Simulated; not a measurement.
**Run report: CrMoO₄, single-point calculation**

CrMoO₄ (6 atoms in the cell), computed with DFT PBEsol, scalar-relativistic, plane waves, PAW, no spin polarisation.

The structure derives from a Materials Project entry. It belongs to a series of runs on one base structure; here: volume nm: 0.92 V/V0. Figures and captions count atoms from 1; the log counts them from 0 in places.

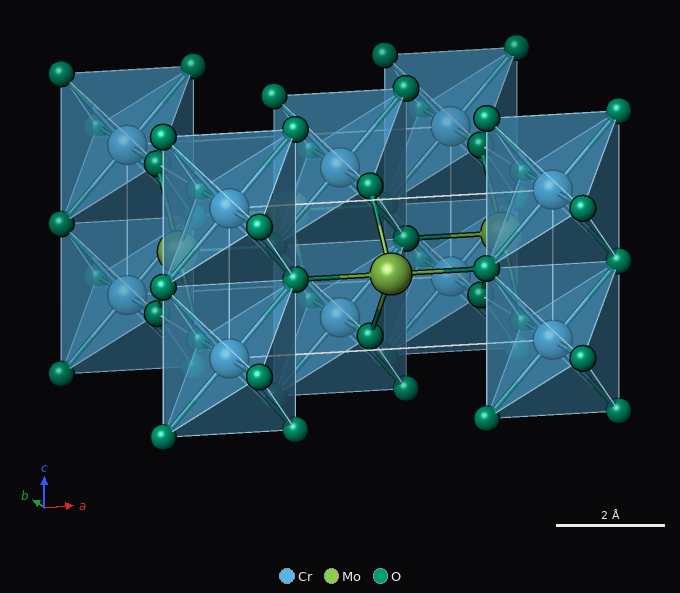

**Figure 1.** The structure as given in the input (polyhedral view of the cell 2 times as large as that of the calculation, set on its symmetry axes, seen slightly off an axis; polyhedra are completed across the faces of the cell).

## Input
```yaml
crystal:
  lattice:
    - [3.134391336, -3.2411072231, 0.0]
    - [3.134391336, 3.2411072231, 0.0]
    - [0.0, 0.0, 2.8326142748]
  atoms:
    - { symbol: Cr, position: [0.0, 0.0, 0.0] }
    - { symbol: Mo, position: [0.5, 0.5, 0.5] }
    - { symbol: O, position: [0.20414779, 0.20414779, 0.5] }
    - { symbol: O, position: [0.79585221, 0.79585221, 0.5] }
    - { symbol: O, position: [0.29479298, 0.70520702, 0.0] }
    - { symbol: O, position: [0.70520702, 0.29479298, 0.0] }
basis:
  ecutwfc: 420
kpoints:
  mp_grid: { grid: [8, 8, 12] }
hamiltonian:
  xc: pbesol
scf:
  occupations: { method: gaussian, width: 0.1 }
  lower_state_search: "off"
output:
  forces: true
  stress: true
  eigenvalues: true
  write_density: true
  write_potential: true
  elf: true
  volumetric_format: npy
```

Hardware: 1 thread of Arm Neoverse V1, 24 GiB of memory available, shared host.

Run as:
```bash
dft run input.yaml --threads 1 --pin off --max-ram 2560MiB --backend cpu --events-out ev --progress --plain --runs-dir out
```

## Log
```
Engine: dft, aarch64-unknown-linux-gnu
Pseudopotentials: kind: paw
Pseudopotential: Cr, paw, valence charge 14, recommended cutoff 420 eV (normal), Cr.paw
Pseudopotential: Mo, paw, valence charge 14, recommended cutoff 420 eV (normal), Mo.paw
Pseudopotential: O, paw, valence charge 6, recommended cutoff 420 eV (normal), O.paw
Functional definition: PBEsol
  exchange = pbesol_x
  correlation = pbesol_c
Crystal: 6 atoms, lattice volume = 57.552 Å³
Basis set: ecut = 420 eV, 1133 PW (Γ), exchange–correlation on 64×64×40 points (8 copies of the dense FFT grid, shifted against one another)
Bands: 32, of which v1, the nominal top of the filled ones, is band 26 counted from 1 (25 counted from 0)
Symmetry: 8 space group operations
Space group: Cmmm (ITA 65), of the structure as read, at distance tolerance 3.9e-5 Å
k-points: 147 of 768
Non-local potential: Cr, projectors of the file, l = 0: 3, l = 1: 2, l = 2: 3, l = 3: 1
Non-local potential: Mo, projectors of the file, l = 0: 3, l = 1: 2, l = 2: 2, l = 3: 1
Non-local potential: O, projectors of the file, l = 0: 2, l = 1: 2, l = 2: 1
PAW form: soft (Blöchl's): semilocal exchange-correlation on the pseudo side does not see the compensation charge
PAW frozen core: Cr, regenerated for the run's functional, and the local potential with it (the file was generated under x = pbe(κ = 0.804, μ = 0.2195149727645171), c = pbe(β = 0.06672455060314922))
PAW frozen core: Mo, regenerated for the run's functional, and the local potential with it (the file was generated under x = pbe(κ = 0.804, μ = 0.2195149727645171), c = pbe(β = 0.06672455060314922))
PAW frozen core: O, regenerated for the run's functional, and the local potential with it (the file was generated under x = pbe(κ = 0.804, μ = 0.2195149727645171), c = pbe(β = 0.06672455060314922))
PAW one-centre angular grid: Cr, 590 points (default); XC on 64 Gauss nodes
PAW one-centre angular grid: Mo, 590 points (default); XC on 64 Gauss nodes
PAW one-centre angular grid: O, 110 points (default); XC on 64 Gauss nodes
Initial density: superposition of atomic densities (neutral atoms: chi_scale 0, normalization atom), corrected by the library's trained network
Initial wavefunctions: pseudopotential atomic-orbital guess
Functional: x = pbesol(κ = 0.804, μ = 0.12345679012345678), c = pbesol(β = 0.046)
SCF iter   1: F=—  HF=-10490.886968 eV  |F-HF|=—  |Δ(HF+E_count)|=         —  Δρ=2.03e-2  dr2=1.63e-1  ethr=1.77e-3  ⟨swp⟩=5.8  Hψ=18554  notcnv=0
preconditioner: auto → LDOS  [metal: Δε(μ)=0.013 eV  Ē_g=9.822 eV  σ=0.100 eV  W_gap=0.07  n_scr=18 (ndim 8)  ℏωp=29.4 eV  f_vac=0.021  D(μ)=5.42/eV (n_scr^D=66)  β→1.0]
SCF iter   2: F=—  HF=-10490.863771 eV  |F-HF|=—  |Δ(HF+E_count)|=   2.32e-2  Δρ=1.35e-2  dr2=5.80e-2  ethr=3.13e-4  ⟨swp⟩=2.0  Hψ=10190  notcnv=0  defer=100
SCF iter   3: F=—  HF=-10490.846036 eV  |F-HF|=—  |Δ(HF+E_count)|=   1.77e-2  Δρ=2.70e-3  dr2=5.59e-3  ethr=1.12e-4  ⟨swp⟩=2.0  Hψ=8919  notcnv=0  defer=100
SCF iter   4: F=—  HF=-10490.845818 eV  |F-HF|=—  |Δ(HF+E_count)|=   2.18e-4  Δρ=1.57e-3  dr2=2.15e-3  ethr=1.07e-5  ⟨swp⟩=1.0  Hψ=4604  notcnv=0  defer=100
SCF iter   5: F=—  HF=-10490.845725 eV  |F-HF|=—  |Δ(HF+E_count)|=   9.29e-5  Δρ=5.33e-4  dr2=1.52e-4  ethr=4.14e-6  ⟨swp⟩=1.0  Hψ=4607  notcnv=0  defer=100
SCF iter   6: F=—  HF=-10490.845705 eV  |F-HF|=—  |Δ(HF+E_count)|=   2.06e-5  Δρ=1.39e-4  dr2=1.57e-5  ethr=2.92e-7  ⟨swp⟩=1.2  Hψ=4638  notcnv=0  defer=100
SCF iter   7: F=—  HF=-10490.845754 eV  |F-HF|=—  |Δ(HF+E_count)|=   4.98e-5  Δρ=4.16e-5  dr2=9.01e-7  ethr=3.03e-8  ⟨swp⟩=1.3  Hψ=4716  notcnv=0  defer=100
SCF iter   8: F=-10490.845754 eV  HF=-10490.845754 eV  |F-HF|=8.06e-9  |Δ(HF+E_count)|=   5.57e-8  Δρ=8.78e-6  dr2=2.18e-8  ethr=1.92e-10  ⟨swp⟩=9.5  Hψ=31699  notcnv=0
SCF 1 converged in 8 iterations: F = -10490.845754 eV  dr2 = 2.18e-8
  greatest PAW one-centre occupation: 1.000 electrons in one spin orbital (limit 2), on the Cr atom at site 0 (counted from 0), in its partial waves of l = 0
SCF converged after 8 iterations
Free energy (F): -10490.845754 eV
Harris-Foulkes:  -10490.845754 eV  (|F-HF|=8.06e-9)
Internal energy: -10490.817877 eV  (E = F + TS)
E sigma→0 (E₀):  -10490.831816 eV
Entropy (-TS):   -0.027877 eV (-4.646 meV/atom)
Fermi energy:    13.581081 eV
--- Per-component energies (eV) ---
  E_band       = -340.363673
  E_kinetic    = 1487.909777
  E_local      = -3818.109156  (includes V_loc(G=0)·N_el)
  E_nonlocal   = 416.267641
  E_hartree    = 1438.097121
  E_xc         = -612.131522
  E_vxc        = -779.798925  (∫ρ·V_xc dr)
  E_paw        = -4918.563244  (= ΣΔE_a)
  E_vpaw       = -522.839522  (= ΣTr[D̂ρ^β])
  E_aug_tail   = 0.010478  (compensation charges beyond the density's cutoff)
  E_ewald      = -4484.809422
  E_core_change = 0.510450  (= ΣΔE_core)
  E_smearing   = -0.027877  (= −TS)
  E_closure    = 0.000000  (closes the sum)
  Σ components = -10490.845754   (vs F -10490.845754, Δ=0.00e0)
--- Forces (eV/Å), atoms counted from 1 ---
  atom   1  Cr     0.00000000     0.00000000     0.00000000
  atom   2  Mo    -0.00000000     0.00000000     0.00000000
  atom   3  O     -1.67061966     0.00000000     0.00000000
  atom   4  O      1.67061966     0.00000000     0.00000000
  atom   5  O      0.00000000     2.09114270     0.00000000
  atom   6  O      0.00000000    -2.09114270     0.00000000
  max |Σ_I F_I| component: 0.00e0 eV/Å
--- Stress (GPa, compression-positive) ---
       30.523811       0.000000       0.000000
        0.000000      13.223928       0.000000
        0.000000       0.000000       3.373045
  P = ⅓ Tr σ = 15.7069 GPa (157.069 kbar)
--- Band table (eV; the first three rows and the last of 147) ---
  k-point 0: bands = ["-58.7384", "-48.8848", "-30.2505", "-30.1842", "-30.1585", "-23.3528", "-23.0287", "-22.8009", "-7.3660", "-6.1615", "-5.0864", "-5.0709", "4.6814", "4.8670", "5.3518", "6.6648", "7.3556", "8.0820", "8.8981", "9.2654", "10.5394", "10.6111", "10.7099", "11.3806", "12.1673", "12.6431", "13.1572", "13.3149", "13.4441", "15.8912", "16.4201", "17.6089"]
  k-point 1: bands = ["-58.7370", "-48.8788", "-30.2662", "-30.1812", "-30.1573", "-23.3474", "-23.0142", "-22.8688", "-7.2834", "-6.1033", "-5.1626", "-5.0855", "4.7825", "4.9897", "5.4425", "6.5096", "7.1978", "8.3560", "8.9737", "9.0386", "10.1378", "10.4639", "10.4881", "11.3337", "12.4028", "12.8205", "13.1174", "13.4031", "13.5943", "16.0146", "16.3485", "17.5153"]
  k-point 2: bands = ["-58.7332", "-48.8626", "-30.3089", "-30.1731", "-30.1538", "-23.3324", "-23.0505", "-22.9745", "-7.0568", "-5.9445", "-5.3691", "-5.1259", "4.9924", "5.3956", "5.7113", "6.3061", "6.8747", "8.3035", "8.8781", "9.3024", "9.3229", "9.9694", "10.0586", "11.1356", "12.8194", "13.0671", "13.2234", "13.6295", "13.9557", "16.1421", "16.3082", "17.2984"]
  k-point 146: bands = ["-58.7175", "-48.7950", "-30.4812", "-30.1402", "-30.1401", "-23.7456", "-23.2747", "-22.8101", "-6.3178", "-5.9553", "-5.3860", "-5.1655", "5.1762", "5.9089", "6.2571", "6.4682", "6.5217", "7.3537", "7.7614", "8.5088", "9.1770", "9.8260", "10.5790", "10.6249", "13.4506", "13.8901", "14.0222", "14.2579", "14.3292", "15.5463", "16.6160", "16.7366"]
```

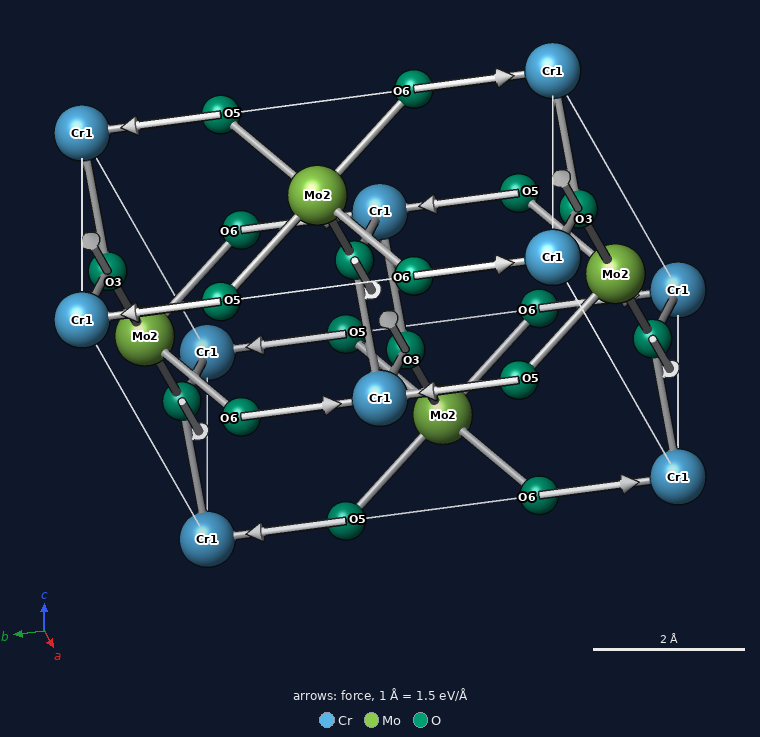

**Figure 2.** Forces on the atoms as white arrows (ball-and-stick view of the cell 2 times as large as that of the calculation, set on its symmetry axes, seen at an oblique angle; atoms are numbered from 1 in the order of the input). The largest act on O5, O6 (2.09 eV/Å); O3, O4 (1.67 eV/Å). The geometry is not a stationary point of this energy.

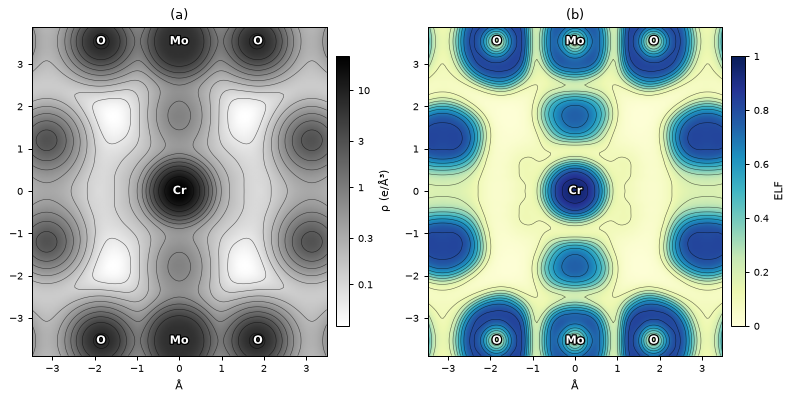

**Figure 3.** (a) valence electron density; (b) electron localisation function on the (011) plane of the conventional cell. The section cuts through Cr, Mo and O sites. Mo–O (1.85 Å): ρ is about 1.2 e/Å³ halfway; the ELF peaks at about 0.80 in the valence shell of O, 0.5 Å from its nucleus, and drops to about 0.25 between the two atoms; a polar contact without a shared pair, in a metal. Away from the nuclei the density in this plane falls to 0.04 e/Å³ at its lowest. The strong features right at Cr and Mo lie inside the PAW spheres (semicore, d or f shells) and say nothing about bonding. In a PAW calculation such maps are meaningful between the atoms, not at the nuclei.

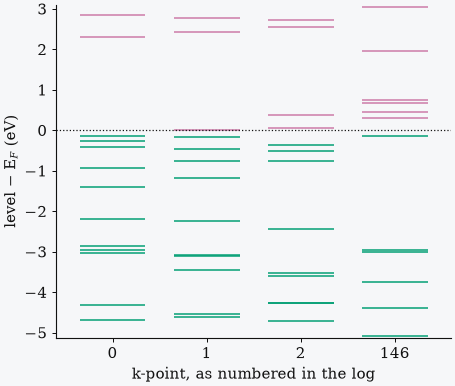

**Figure 4.** Kohn–Sham levels near the Fermi level (dotted) at the few k-points that the log prints; levels within 0.02 eV of each other stand side by side. The system is metallic on the full mesh.

## Summary

| quantity | value |
| --- | --- |
| outcome | converged |
| space group (tolerance 0.01 Å) | Cmmm (65) |
| electrons treated | 52 |
| free energy | −10490.8458 eV |
| Fermi energy | 13.581 eV |
| gap on the k-point mesh | none (metallic) |
| pressure | 15.71 GPa |
| largest force (length of the vector) | 2.091 eV/Å |
| wall time | 19 s |
| peak memory | 0.45 GiB |

## Remarks

The run has no spin polarisation, so a magnetic state may lie lower.
